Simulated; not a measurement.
# HfB5: what a guessed cell relaxes into, part 2 of 3

Aim: relax a trial structure of HfB5 and see where it ends.

DFT PBE, scalar-relativistic, plane waves, PAW.

## Step 3: Coarse relaxation

Input file input.yaml:

```yaml
crystal:
  lattice:
    - [0.0, 3.16960853, 3.16960853]
    - [3.16960853, 0.0, 3.16960853]
    - [3.16960853, 3.16960853, 0.0]
  atoms:
    - { symbol: Hf, position: [0.0, 0.0, 0.0] }
    - { symbol: B, position: [0.25, 0.25, 0.25] }
    - { symbol: B, position: [0.12959015, 0.62346995, 0.62346995] }
    - { symbol: B, position: [0.62346995, 0.62346995, 0.62346995] }
    - { symbol: B, position: [0.62346995, 0.62346995, 0.12959015] }
    - { symbol: B, position: [0.62346995, 0.12959015, 0.62346995] }
basis:
  ecutwfc: 420
kpoints:
  mp_grid: { grid: [6, 6, 6] }
hamiltonian:
  xc: pbe
scf:
  occupations: { method: gaussian, width: 0.1 }
  lower_state_search: "off"
output:
  forces: true
  stress: true
  eigenvalues: true
relax:
  adjacent_minimum: "off"
  f_tol: 0.04
  max_steps: 70
  cell: { stress_tol: 0.4 }
```

Started as:

```console
> dft run input.yaml --threads 1 --pin off --max-ram 2560MiB --backend cpu --events-out ev --progress --plain --runs-dir out
```

The log of the run:

```text
Warning: RAYON_NUM_THREADS=1 ignored (pool sized by the plan → 1); use --threads N
Engine: dft, x86_64-unknown-linux-gnu
Pseudopotentials: kind: paw
Pseudopotential: Hf, paw, valence charge 26, recommended cutoff 420 eV (normal), Hf.paw
Pseudopotential: B, paw, valence charge 3, recommended cutoff 420 eV (normal), B.paw
Functional definition: PBE
  parameter kappa = 0.804
  parameter beta = 0.06672455060314922
  exchange = pbe_x(kappa = kappa, mu = beta*pi^2/3)
  correlation = pbe_c(beta = beta)
Crystal: 6 atoms, lattice volume = 63.686 Å³
Basis set: ecut = 420 eV, 1243 PW (Γ), exchange–correlation on 60×60×60 points (8 copies of the dense FFT grid, shifted against one another)
Bands: 27, of which v1, the nominal top of the filled ones, is band 21 counted from 1 (20 counted from 0)
Symmetry: 24 space group operations
Space group: F-43m (ITA 216), of the structure as read, at distance tolerance 4.0e-5 Å
k-points: 16 of 216 (time reversal used)
Non-local potential: Hf, projectors of the file, l = 0: 3, l = 1: 2, l = 2: 2, l = 3: 3
Non-local potential: B, projectors of the file, l = 0: 2, l = 1: 2, l = 2: 1
PAW form: soft (Blöchl's): semilocal exchange-correlation on the pseudo side does not see the compensation charge
PAW one-centre angular grid: Hf, 590 points (default); XC on 64 Gauss nodes
PAW one-centre angular grid: B, 110 points (default); XC on 64 Gauss nodes
Initial density: superposition of atomic densities (neutral atoms: chi_scale 0, normalization atom), corrected by the library's trained network
Initial wavefunctions: pseudopotential atomic-orbital guess
Functional: x = pbe(κ = 0.804, μ = 0.2195149727645171), c = pbe(β = 0.06672455060314922)
SCF iter   1: F=—  HF=-16494.498693 eV  |F-HF|=—  |Δ(HF+E_count)|=         —  Δρ=7.72e-3  dr2=6.81e-2  ethr=1.77e-3  ⟨swp⟩=4.1  Hψ=1496  notcnv=0
preconditioner: auto → none  [insulator: Δε(μ)=0.169 eV  Ē_g=10.591 eV  σ=0.100 eV  W_gap=0.72  n_scr=14 (ndim 8)  ℏωp=26.7 eV  f_vac=0.000  D(μ)=1.77/eV (n_scr^D=14)  ε∞_Penn≈7.4]
SCF iter   2: F=—  HF=-16494.482607 eV  |F-HF|=—  |Δ(HF+E_count)|=   1.61e-2  Δρ=2.55e-3  dr2=3.22e-3  ethr=1.66e-4  ⟨swp⟩=2.0  Hψ=657  notcnv=0  defer=2
SCF iter   3: F=—  HF=-16494.482271 eV  |F-HF|=—  |Δ(HF+E_count)|=   3.35e-4  Δρ=1.08e-3  dr2=4.26e-4  ethr=7.86e-6  ⟨swp⟩=2.0  Hψ=543  notcnv=0  defer=3
SCF iter   4: F=—  HF=-16494.482298 eV  |F-HF|=—  |Δ(HF+E_count)|=   2.69e-5  Δρ=3.00e-4  dr2=2.55e-5  ethr=1.04e-6  ⟨swp⟩=2.0  Hψ=656  notcnv=0  defer=3
SCF iter   5: F=—  HF=-16494.482293 eV  |F-HF|=—  |Δ(HF+E_count)|=   5.04e-6  Δρ=8.09e-5  dr2=2.27e-6  ethr=6.21e-8  ⟨swp⟩=2.1  Hψ=729  notcnv=0  defer=3
SCF iter   6: F=—  HF=-16494.482293 eV  |F-HF|=—  |Δ(HF+E_count)|=   6.52e-7  Δρ=1.84e-5  dr2=1.05e-7  ethr=5.52e-9  ⟨swp⟩=2.0  Hψ=732  notcnv=0  defer=3
SCF iter   7: F=-16494.482293 eV  HF=-16494.482293 eV  |F-HF|=7.68e-10  |Δ(HF+E_count)|=   2.11e-8  Δρ=1.93e-6  dr2=1.83e-9  ethr=2.44e-10  ⟨swp⟩=7.9  Hψ=1527  notcnv=0
SCF 1 converged in 7 iterations: F = -16494.482293 eV  dr2 = 1.83e-9
relax step   1: F+E_penalty+E_count = -16494.48229270 eV  Δ(F+E_penalty+E_count) = +0.000e0 eV  max|allowed force component| = 3.539e-1 eV/Å  Δτ_max = 0.0000 Å  P = -29.434 GPa  Ω = 63.686 Å³  (7 SCF iters, dr2 threshold 1.00e-7 eV, accepted)
Crystal: 6 atoms, lattice volume = 54.817 Å³
Basis set: ecut = 420 eV, 1067 PW (Γ), exchange–correlation on 60×60×60 points (8 copies of the dense FFT grid, shifted against one another)
Initial density: handed on by an earlier stage of this run
Initial wavefunctions: those handed on with the density
iter 1 solved again at ethr=1.67e-4 eV; its pass at ethr=3.10e-3 eV (dr2=6.83e-2 eV) is discarded
SCF iter   1: F=—  HF=-16495.774682 eV  |F-HF|=—  |Δ(HF+E_count)|=         —  Δρ=9.00e-3  dr2=6.82e-2  ethr=1.67e-4  ⟨swp⟩=1.0  Hψ=2390  notcnv=0
preconditioner: auto → Kerker (q_TF=auto, 2.599 Å⁻¹)  [metal: Δε(μ)=0.045 eV  Ē_g=14.538 eV  σ=0.100 eV  W_gap=0.25  n_scr=14 (ndim 8)  ℏωp=31.3 eV  f_vac=0.000  D(μ)=3.49/eV (n_scr^D=26)]
SCF iter   2: F=—  HF=-16495.758719 eV  |F-HF|=—  |Δ(HF+E_count)|=   1.60e-2  Δρ=4.66e-3  dr2=1.77e-2  ethr=1.66e-4  ⟨swp⟩=1.1  Hψ=434  notcnv=0
SCF iter   3: F=—  HF=-16495.753223 eV  |F-HF|=—  |Δ(HF+E_count)|=   5.50e-3  Δρ=8.76e-4  dr2=3.56e-4  ethr=4.31e-5  ⟨swp⟩=2.0  Hψ=536  notcnv=0
SCF iter   4: F=—  HF=-16495.753206 eV  |F-HF|=—  |Δ(HF+E_count)|=   1.68e-5  Δρ=4.47e-4  dr2=1.09e-4  ethr=8.69e-7  ⟨swp⟩=2.6  Hψ=865  notcnv=0
SCF iter   5: F=—  HF=-16495.753007 eV  |F-HF|=—  |Δ(HF+E_count)|=   1.99e-4  Δρ=1.56e-4  dr2=1.02e-5  ethr=2.65e-7  ⟨swp⟩=2.0  Hψ=762  notcnv=0
SCF iter   6: F=-16495.753007 eV  HF=-16495.753007 eV  |F-HF|=1.64e-7  |Δ(HF+E_count)|=   1.82e-7  Δρ=2.17e-5  dr2=3.81e-7  ethr=1.46e-9  ⟨swp⟩=3.6  Hψ=1971  notcnv=0
SCF 2 converged in 6 iterations: F = -16495.753007 eV  dr2 = 3.81e-7
relax step   2: F+E_penalty+E_count = -16495.75300717 eV  Δ(F+E_penalty+E_count) = -1.271e0 eV  max|allowed force component| = 4.422e-1 eV/Å  Δτ_max = 0.0157 Å  P = -12.102 GPa  Ω = 54.817 Å³  energy of the carried Pulay correction = +1.060e-2 eV  (6 SCF iters, dr2 threshold 6.00e-7 eV, accepted)
Crystal: 6 atoms, lattice volume = 49.438 Å³
Basis set: ecut = 420 eV, 941 PW (Γ), exchange–correlation on 60×60×60 points (8 copies of the dense FFT grid, shifted against one another)
iter 1 solved again at ethr=4.59e-4 eV; its pass at ethr=3.10e-3 eV (dr2=1.88e-1 eV) is discarded
SCF iter   1: F=—  HF=-16496.075200 eV  |F-HF|=—  |Δ(HF+E_count)|=         —  Δρ=1.46e-2  dr2=1.90e-1  ethr=4.59e-4  ⟨swp⟩=1.1  Hψ=2383  notcnv=0
preconditioner: auto → none  [insulator: Δε(μ)=0.177 eV  Ē_g=14.831 eV  σ=0.100 eV  W_gap=0.55  n_scr=14 (ndim 8)  ℏωp=33.0 eV  f_vac=0.000  D(μ)=2.44/eV (n_scr^D=14)  ε∞_Penn≈5.9]
SCF iter   2: F=—  HF=-16496.011701 eV  |F-HF|=—  |Δ(HF+E_count)|=   6.35e-2  Δρ=3.51e-3  dr2=9.04e-3  ethr=4.59e-4  ⟨swp⟩=2.1  Hψ=667  notcnv=0
SCF iter   3: F=—  HF=-16496.009472 eV  |F-HF|=—  |Δ(HF+E_count)|=   2.23e-3  Δρ=1.25e-3  dr2=5.11e-4  ethr=2.20e-5  ⟨swp⟩=2.1  Hψ=560  notcnv=0
SCF iter   4: F=—  HF=-16496.009371 eV  |F-HF|=—  |Δ(HF+E_count)|=   1.01e-4  Δρ=4.39e-4  dr2=5.80e-5  ethr=1.25e-6  ⟨swp⟩=2.0  Hψ=760  notcnv=0  defer=1
SCF iter   5: F=—  HF=-16496.009361 eV  |F-HF|=—  |Δ(HF+E_count)|=   9.16e-6  Δρ=1.29e-4  dr2=3.98e-6  ethr=1.41e-7  ⟨swp⟩=2.1  Hψ=742  notcnv=0  defer=1
SCF iter   6: F=-16496.009358 eV  HF=-16496.009358 eV  |F-HF|=2.09e-7  |Δ(HF+E_count)|=   2.93e-6  Δρ=2.50e-5  dr2=1.63e-7  ethr=1.46e-9  ⟨swp⟩=6.9  Hψ=2098  notcnv=0
SCF 3 converged in 6 iterations: F = -16496.009358 eV  dr2 = 1.63e-7
relax step   3: F+E_penalty+E_count = -16496.00935825 eV  Δ(F+E_penalty+E_count) = -2.564e-1 eV  max|allowed force component| = 3.290e-1 eV/Å  Δτ_max = 0.0589 Å  P = +8.873 GPa  Ω = 49.438 Å³  energy of the carried Pulay correction = +1.784e-2 eV  (6 SCF iters, dr2 threshold 6.00e-7 eV, accepted)
Crystal: 6 atoms, lattice volume = 50.961 Å³
Basis set: ecut = 420 eV, 965 PW (Γ), exchange–correlation on 60×60×60 points (8 copies of the dense FFT grid, shifted against one another)
iter 1 solved again at ethr=2.30e-4 eV; its pass at ethr=3.10e-3 eV (dr2=9.44e-2 eV) is discarded
SCF iter   1: F=—  HF=-16496.179075 eV  |F-HF|=—  |Δ(HF+E_count)|=         —  Δρ=9.46e-3  dr2=9.68e-2  ethr=2.30e-4  ⟨swp⟩=1.1  Hψ=2328  notcnv=0
preconditioner: auto → Kerker (q_TF=auto, 2.631 Å⁻¹)  [metal: Δε(μ)=0.077 eV  Ē_g=14.737 eV  σ=0.100 eV  W_gap=0.41  n_scr=14 (ndim 8)  ℏωp=32.5 eV  f_vac=0.000  D(μ)=1.70/eV (n_scr^D=14)]
SCF iter   2: F=—  HF=-16496.157916 eV  |F-HF|=—  |Δ(HF+E_count)|=   2.12e-2  Δρ=5.50e-3  dr2=3.30e-2  ethr=2.30e-4  ⟨swp⟩=1.1  Hψ=434  notcnv=0
SCF iter   3: F=—  HF=-16496.146444 eV  |F-HF|=—  |Δ(HF+E_count)|=   1.15e-2  Δρ=6.61e-4  dr2=2.23e-4  ethr=8.04e-5  ⟨swp⟩=2.0  Hψ=575  notcnv=0
SCF iter   4: F=—  HF=-16496.146167 eV  |F-HF|=—  |Δ(HF+E_count)|=   2.77e-4  Δρ=4.45e-4  dr2=1.23e-4  ethr=5.44e-7  ⟨swp⟩=2.0  Hψ=762  notcnv=0
SCF iter   5: F=—  HF=-16496.146129 eV  |F-HF|=—  |Δ(HF+E_count)|=   3.73e-5  Δρ=1.66e-4  dr2=1.52e-5  ethr=3.00e-7  ⟨swp⟩=2.0  Hψ=677  notcnv=0
SCF iter   6: F=—  HF=-16496.146126 eV  |F-HF|=—  |Δ(HF+E_count)|=   3.29e-6  Δρ=3.00e-5  dr2=4.11e-7  ethr=1.46e-9  ⟨swp⟩=4.5  Hψ=2095  notcnv=0
SCF iter   7: F=-16496.146126 eV  HF=-16496.146126 eV  |F-HF|=2.70e-8  |Δ(HF+E_count)|=   1.81e-7  Δρ=6.97e-6  dr2=1.89e-8  ethr=1.00e-9  ⟨swp⟩=4.4  Hψ=1565  notcnv=0
SCF 4 converged in 7 iterations: F = -16496.146126 eV  dr2 = 1.89e-8
relax step   4: F+E_penalty+E_count = -16496.14612582 eV  Δ(F+E_penalty+E_count) = -1.368e-1 eV  max|allowed force component| = 1.479e-1 eV/Å  Δτ_max = 0.0504 Å  P = +3.942 GPa  Ω = 50.961 Å³  energy of the carried Pulay correction = +1.572e-2 eV  (7 SCF iters, dr2 threshold 6.00e-7 eV, accepted)
Crystal: 6 atoms, lattice volume = 52.068 Å³
iter 1 solved again at ethr=8.34e-5 eV; its pass at ethr=3.10e-3 eV (dr2=3.42e-2 eV) is discarded
SCF iter   1: F=—  HF=-16496.188301 eV  |F-HF|=—  |Δ(HF+E_count)|=         —  Δρ=5.61e-3  dr2=3.48e-2  ethr=8.34e-5  ⟨swp⟩=1.0  Hψ=2338  notcnv=0
preconditioner: auto → Kerker (q_TF=auto, 2.622 Å⁻¹)  [metal: Δε(μ)=0.085 eV  Ē_g=14.680 eV  σ=0.100 eV  W_gap=0.44  n_scr=14 (ndim 8)  ℏωp=32.1 eV  f_vac=0.000  D(μ)=1.71/eV (n_scr^D=14)]
SCF iter   2: F=—  HF=-16496.180690 eV  |F-HF|=—  |Δ(HF+E_count)|=   7.61e-3  Δρ=3.21e-3  dr2=1.11e-2  ethr=8.34e-5  ⟨swp⟩=1.1  Hψ=433  notcnv=0
SCF iter   3: F=—  HF=-16496.176904 eV  |F-HF|=—  |Δ(HF+E_count)|=   3.79e-3  Δρ=4.01e-4  dr2=9.98e-5  ethr=2.72e-5  ⟨swp⟩=2.0  Hψ=610  notcnv=0
SCF iter   4: F=—  HF=-16496.176838 eV  |F-HF|=—  |Δ(HF+E_count)|=   6.68e-5  Δρ=2.85e-4  dr2=4.75e-5  ethr=2.43e-7  ⟨swp⟩=2.0  Hψ=762  notcnv=0
SCF iter   5: F=—  HF=-16496.176807 eV  |F-HF|=—  |Δ(HF+E_count)|=   3.08e-5  Δρ=1.29e-4  dr2=1.01e-5  ethr=1.16e-7  ⟨swp⟩=2.2  Hψ=719  notcnv=0
SCF iter   6: F=—  HF=-16496.176802 eV  |F-HF|=—  |Δ(HF+E_count)|=   4.22e-6  Δρ=3.04e-5  dr2=5.62e-7  ethr=1.46e-9  ⟨swp⟩=4.0  Hψ=2033  notcnv=0
SCF iter   7: F=-16496.176802 eV  HF=-16496.176802 eV  |F-HF|=5.55e-8  |Δ(HF+E_count)|=   4.11e-7  Δρ=6.22e-6  dr2=1.85e-8  ethr=1.37e-9  ⟨swp⟩=4.8  Hψ=1651  notcnv=0
SCF 5 converged in 7 iterations: F = -16496.176802 eV  dr2 = 1.85e-8
relax step   5: F+E_penalty+E_count = -16496.17680197 eV  Δ(F+E_penalty+E_count) = -3.068e-2 eV  max|allowed force component| = 2.333e-4 eV/Å  Δτ_max = 0.0311 Å  P = +0.801 GPa  Ω = 52.068 Å³  energy of the carried Pulay correction = +1.421e-2 eV  (7 SCF iters, dr2 threshold 6.00e-7 eV, accepted)
Crystal: 6 atoms, lattice volume = 52.270 Å³
iter 1 solved again at ethr=1.24e-7 eV; its pass at ethr=3.10e-3 eV (dr2=5.10e-5 eV) is discarded
SCF iter   1: F=—  HF=-16496.177094 eV  |F-HF|=—  |Δ(HF+E_count)|=         —  Δρ=2.45e-4  dr2=4.56e-5  ethr=1.24e-7  ⟨swp⟩=2.1  Hψ=2158  notcnv=0
preconditioner: auto → Kerker (q_TF=auto, 2.620 Å⁻¹)  [metal: Δε(μ)=0.064 eV  Ē_g=14.679 eV  σ=0.100 eV  W_gap=0.35  n_scr=14 (ndim 8)  ℏωp=32.1 eV  f_vac=0.000  D(μ)=1.81/eV (n_scr^D=14)]
SCF iter   2: F=—  HF=-16496.177087 eV  |F-HF|=—  |Δ(HF+E_count)|=   6.76e-6  Δρ=1.27e-4  dr2=1.22e-5  ethr=1.11e-7  ⟨swp⟩=1.1  Hψ=434  notcnv=0
SCF iter   3: F=—  HF=-16496.177084 eV  |F-HF|=—  |Δ(HF+E_count)|=   2.92e-6  Δρ=2.86e-5  dr2=2.86e-7  ethr=1.46e-9  ⟨swp⟩=3.6  Hψ=1970  notcnv=0
SCF iter   4: F=-16496.177083 eV  HF=-16496.177084 eV  |F-HF|=2.29e-7  |Δ(HF+E_count)|=   3.70e-7  Δρ=1.75e-5  dr2=1.47e-7  ethr=6.98e-10  ⟨swp⟩=5.1  Hψ=1744  notcnv=0
SCF 6 converged in 4 iterations: F = -16496.177083 eV  dr2 = 1.47e-7
relax step   6: F+E_penalty+E_count = -16496.17708329 eV  Δ(F+E_penalty+E_count) = -2.813e-4 eV  max|allowed force component| = 4.098e-4 eV/Å  Δτ_max = 0.0013 Å  P = +0.073 GPa  Ω = 52.270 Å³  energy of the carried Pulay correction = +1.394e-2 eV  (4 SCF iters, dr2 threshold 6.00e-7 eV, accepted)
Initial wavefunctions: pseudopotential atomic-orbital guess (no wavefunctions were taken with the density)
iter 1 solved again at ethr=1.45e-8 eV; its pass at ethr=3.10e-3 eV (dr2=5.94e-6 eV) is discarded
SCF iter   1: F=—  HF=-16496.170401 eV  |F-HF|=—  |Δ(HF+E_count)|=         —  Δρ=2.84e-4  dr2=4.37e-6  ethr=1.45e-8  ⟨swp⟩=3.9  Hψ=2820  notcnv=0
preconditioner: auto → Kerker (q_TF=auto, 2.620 Å⁻¹)  [metal: Δε(μ)=0.066 eV  Ē_g=14.679 eV  σ=0.100 eV  W_gap=0.35  n_scr=14 (ndim 8)  ℏωp=32.1 eV  f_vac=0.000  D(μ)=1.81/eV (n_scr^D=14)]
SCF iter   2: F=—  HF=-16496.170418 eV  |F-HF|=—  |Δ(HF+E_count)|=   1.72e-5  Δρ=1.74e-4  dr2=4.43e-6  ethr=1.07e-8  ⟨swp⟩=2.1  Hψ=766  notcnv=0
SCF iter   3: F=—  HF=-16496.170424 eV  |F-HF|=—  |Δ(HF+E_count)|=   6.50e-6  Δρ=9.90e-5  dr2=9.57e-7  ethr=1.07e-8  ⟨swp⟩=2.1  Hψ=697  notcnv=0
SCF iter   4: F=—  HF=-16496.170422 eV  |F-HF|=—  |Δ(HF+E_count)|=   2.05e-6  Δρ=3.12e-5  dr2=8.59e-8  ethr=2.33e-9  ⟨swp⟩=2.1  Hψ=684  notcnv=0
SCF iter   5: F=-16496.170423 eV  HF=-16496.170423 eV  |F-HF|=1.20e-8  |Δ(HF+E_count)|=   2.54e-7  Δρ=7.21e-6  dr2=3.75e-9  ethr=9.37e-12  ⟨swp⟩=3.8  Hψ=1971  notcnv=0
SCF 7 converged in 5 iterations: F = -16496.170423 eV  dr2 = 3.75e-9
relax step   7: F+E_penalty+E_count = -16496.17042262 eV  Δ(F+E_penalty+E_count) = +6.661e-3 eV  max|allowed force component| = 8.230e-4 eV/Å  Δτ_max = 0.0000 Å  P = -0.090 GPa  Ω = 52.270 Å³  stress off target by 9.04e-2 GPa  SCF on the basis re-selected at this cell (its energy is not comparable with the rows above)  (5 SCF iters)
basis re-selected at this cell: Δ(F+E_penalty+E_count) = +6.661e-3 eV, ΔP = -0.163 GPa vs the last step (what re-selecting the basis moved, of the pressure what is left beyond the Pulay correction that the steps carried, after the strain that the cell walked since its last selection, with what the two solves' SCF thresholds leave and, on support functions, any second-order correction that the steps lacked; it is no measure of the basis error at this ecutwfc). This SCF's stress stands 9.04e-2 GPa from its target on what of the cell is left free (relax.cell.stress_tol is 4.00e-1 GPa) and its largest allowed force component is 8.23e-4 eV/Å (relax.f_tol is 4.00e-2 eV/Å): within both
SCF converged after 5 iterations
Free energy (F): -16496.170423 eV
Harris-Foulkes:  -16496.170423 eV  (|F-HF|=1.20e-8)
Internal energy: -16496.161392 eV  (E = F + TS)
E sigma→0 (E₀):  -16496.165907 eV
Entropy (-TS):   -0.009031 eV (-1.505 meV/atom)
Fermi energy:    15.272602 eV
--- Per-component energies (eV) ---
  E_band       = 85.749830
  E_kinetic    = 658.202448
  E_local      = -6127.125997  (includes V_loc(G=0)·N_el)
  E_nonlocal   = -1183.336631
  E_hartree    = 2894.170915
  E_xc         = -459.907509
  E_vxc        = -456.276780  (∫ρ·V_xc dr)
  E_paw        = -7321.680505  (= ΣΔE_a)
  E_vpaw       = 1405.941777  (= ΣTr[D̂ρ^β])
  E_aug_tail   = -0.000016  (compensation charges beyond the density's cutoff)
  E_ewald      = -4956.484097
  E_smearing   = -0.009031  (= −TS)
  E_closure    = -0.000000  (closes the sum)
  Σ components = -16496.170423   (vs F -16496.170423, Δ=0.00e0)
--- Forces (eV/Å), atoms counted from 1 ---
  atom   1  Hf    -0.00000000     0.00000000     0.00000000
  atom   2  B     -0.00000000     0.00000000     0.00000000
  atom   3  B      0.00082299    -0.00082299    -0.00082299
  atom   4  B      0.00082299     0.00082299     0.00082299
  atom   5  B     -0.00082299    -0.00082299     0.00082299
  atom   6  B     -0.00082299     0.00082299    -0.00082299
  max |Σ_I F_I| component: 2.71e-16 eV/Å
--- Stress (GPa, compression-positive) ---
       -0.090375      -0.000000      -0.000000
       -0.000000      -0.090375       0.000000
       -0.000000       0.000000      -0.090375
  P = ⅓ Tr σ = -0.0904 GPa (-0.904 kbar)
--- Band table (eV; the first three rows and the last of 16) ---
  k-point 0: bands = ["-45.1647", "-14.0047", "-14.0047", "-14.0047", "0.9244", "4.8174", "4.8361", "4.8361", "4.8361", "4.8622", "4.8622", "4.8622", "8.4040", "9.9614", "9.9614", "9.9614", "12.3008", "12.3008", "12.6820", "12.6904", "12.6904", "12.6904", "18.6759", "18.6759", "18.6759", "23.8804", "23.8804"]
  k-point 1: bands = ["-45.1644", "-14.0274", "-14.0080", "-14.0080", "1.2391", "4.8201", "4.8310", "4.8402", "4.8402", "4.8577", "4.8577", "4.8625", "7.6328", "9.1530", "9.7712", "9.7712", "11.8873", "11.8873", "13.1331", "13.8370", "13.8370", "14.7091", "17.5601", "18.5949", "18.5949", "23.0855", "23.0855"]
  k-point 2: bands = ["-45.1637", "-14.0724", "-14.0148", "-14.0148", "2.0813", "4.8126", "4.8330", "4.8456", "4.8456", "4.8525", "4.8525", "4.8631", "5.8719", "8.9151", "9.3216", "9.3216", "12.3686", "12.3686", "13.7621", "14.8968", "14.8968", "16.4027", "18.2174", "18.3124", "18.3124", "22.4344", "22.4344"]
  k-point 15: bands = ["-45.1629", "-14.0766", "-14.0516", "-14.0396", "2.9752", "4.8398", "4.8427", "4.8468", "4.8470", "4.8487", "4.8528", "4.8614", "6.1056", "6.8714", "7.7567", "10.5377", "11.9411", "13.8060", "13.8681", "15.2267", "16.5297", "17.4848", "18.0358", "18.8311", "20.5302", "20.5414", "21.5909"]
--- Relaxed structure (6 steps of the walk, 6 accepted, 1 SCFs on fresh bases) ---
  F+E_penalty+E_count = -16496.17042262 eV   max|allowed force component| = 8.230e-4 eV/Å   (the final SCF, on the basis selected at the relaxed cell)
  cell:  # Å, volume = 52.2705 Å³
    - [5.4548492117800785e-33, 2.9676240175868256, 2.9676240175868256]
    - [2.9676240175868256, -6.164122664087508e-34, 2.9676240175868256]
    - [2.9676240175868256, 2.9676240175868256, 3.8992428925951755e-34]
  atoms:
    - { symbol: Hf, position: [9.57773193196011e-19, -1.3682474188514519e-19, -7.75340204015818e-19] }
    - { symbol: B, position: [0.25, 0.25, 0.25] }
    - { symbol: B, position: [0.17259010429777455, 0.6091366319007419, 0.6091366319007419] }
    - { symbol: B, position: [0.6091366319007419, 0.6091366319007419, 0.6091366319007419] }
    - { symbol: B, position: [0.6091366319007419, 0.6091366319007419, 0.17259010429777455] }
    - { symbol: B, position: [0.6091366319007419, 0.17259010429777455, 0.6091366319007419] }
```

Run time: 16 s. Hardware: 1 thread of Intel Xeon Platinum 8488C (Sapphire Rapids), shared host; peak memory 0.43 GiB.

Relaxation path:

```csv
step,E - E(step 1) (eV/cell),largest force component (eV/Å),pressure (GPa),volume (Å³)
1,0.0000,0.3539,-29.43,63.69
2,-1.2707,0.4422,-12.10,54.82
3,-1.5271,0.3290,8.87,49.44
4,-1.6638,0.1479,3.94,50.96
5,-1.6945,0.0002,0.80,52.07
6,-1.6948,0.0004,0.07,52.27
7,-1.6881,0.0008,-0.09,52.27
```

Step 1 is the start. Step 7 repeats the geometry before it on a plane-wave basis chosen anew for that cell, so its energy need not be comparable with the rows above.

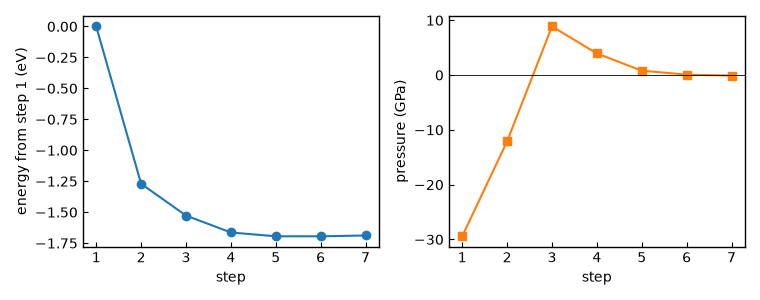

Energy and pressure along the relaxation.

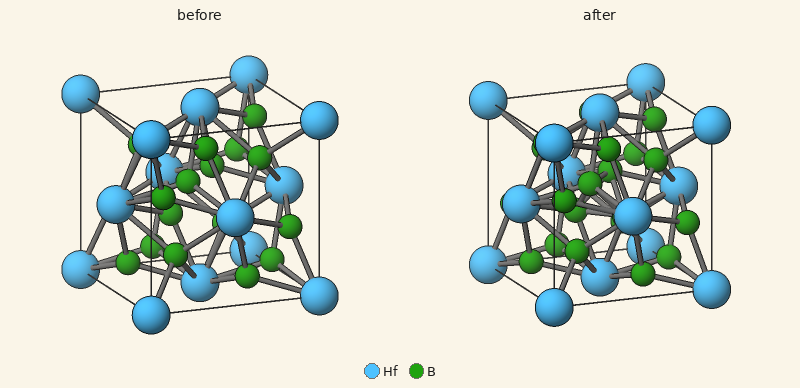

The structure before (left) and after (right) the relaxation, drawn at the same scale.

Lengths and angles in the start's conventional setting:

|  | before | after | change |
| --- | --- | --- | --- |
| a (Å) | 6.339 | 5.935 | -6.4 % |
| b (Å) | 6.339 | 5.935 | -6.4 % |
| c (Å) | 6.339 | 5.935 | -6.4 % |
| volume (Å³/atom) | 10.61 | 8.71 | -17.9 % |
| shortest distance (Å) | 2.214 | 1.832 | -17.2 % |
| space group (0.01 Å) | F-43m | F-43m | same |

The run keeps the 24 symmetry operations of the start, so it could not have lowered the symmetry.

(Part 2 of 3 ends here.)
